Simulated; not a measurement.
**Single-point calculation of CH$_{7}$ClMgSi**

System: CH$_{7}$ClMgSi.
Method: RHF-MP2, frozen core/def2-QZVPP.

The geometry is the product side of a reaction. The reaction was set up to form Mg1–Si5 and C2–H4 and to break Mg1–C2 and H4–Si5 (atoms counted from 1 in the order of the input); sticks are drawn by distance alone. The geometry comes from this level: PBE0-D4/def2-TZVP.

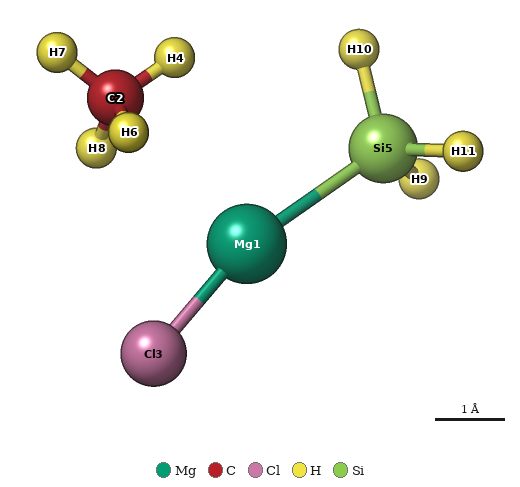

*The structure as given in the input (ball-and-stick view, seen at an oblique angle; atoms are numbered from 1 in the order of the input). Sticks mark near contacts.*

### Key numbers

| quantity | value |
| --- | --- |
| outcome | converged |
| total energy | −26964.6204 eV |
| mean-field energy | −26942.8513 eV |
| SCF solution under orbital rotations | stable |
| hardware | 4 threads of Intel Xeon @ 2.50GHz, 180 GiB of memory available, shared host |
| wall time | 38 s (CPU time 2.2 min) |
| peak memory | 2.4 GiB |

### The input
```yaml
crystal:
  periodic: [false, false, false]
  atoms:
    - {symbol: Mg, position_ang: [-0.164211, -1.122986, -0.880181]}
    - {symbol: C, position_ang: [-0.062182, -0.400961, 1.895286]}
    - {symbol: Cl, position_ang: [-0.479122, -3.272734, -0.543081]}
    - {symbol: H, position_ang: [0.117095, 0.583965, 1.464088]}
    - {symbol: Si, position_ang: [0.181169, 1.210492, -1.872245]}
    - {symbol: H, position_ang: [0.724511, -1.106329, 1.613053]}
    - {symbol: H, position_ang: [-0.053670, -0.321035, 2.982076]}
    - {symbol: H, position_ang: [-1.042990, -0.786476, 1.602896]}
    - {symbol: H, position_ang: [-0.945843, 1.645052, -2.750481]}
    - {symbol: H, position_ang: [0.305277, 2.256823, -0.811144]}
    - {symbol: H, position_ang: [1.419765, 1.314289, -2.700266]}
basis:
  gaussian: {orbitals: "def2-QZVPP.json"}
correlation: {method: mp2}
```

Launched with:
```bash
dft run in.yaml --threads 4 --pin off --events-out ev --progress --plain --max-ram 9574MiB
```

### Output
```
Functional definition: HF
  name "HF"
  cite "Fock, Z. Phys. 61, 126 (1930) doi:10.1007/BF01340294"
  parent pbe
  exchange = exact_x
  correlation = 0
2772 factors; integrals over basis functions are off by at most 8.0e-4 eV
mean field evaluation 1: about -26939.8837 eV, gradient 2.9e1 eV
mean field evaluation 2: about -26939.9476 eV, gradient 2.9e1 eV
mean field evaluation 4: about -26942.8007 eV, gradient 2.7e0 eV
mean field evaluation 8: about -26942.8511 eV, gradient 1.3e-1 eV
mean field -26942.85128002 eV, -990.1315220201 hartree, gradient 2.5e-6 eV, S^2 0.000000; 0 other end points of the search recorded, 0 dependent functions left out
12 core orbitals not correlated: weight in the atoms' cores, before any rotation towards them, 1.000 or more for the frozen orbitals, at most 0.000 for the correlated occupied ones
reference -26942.85128002 eV, -990.1315220201 hartree; 16, 16 occupied and 442, 442 virtual orbitals, 2772 factors
second order -21.76914279 eV of doubles, -0.00000000 eV of singles
Total energy: -26964.62042281 eV, -990.9315232621 hartree
```
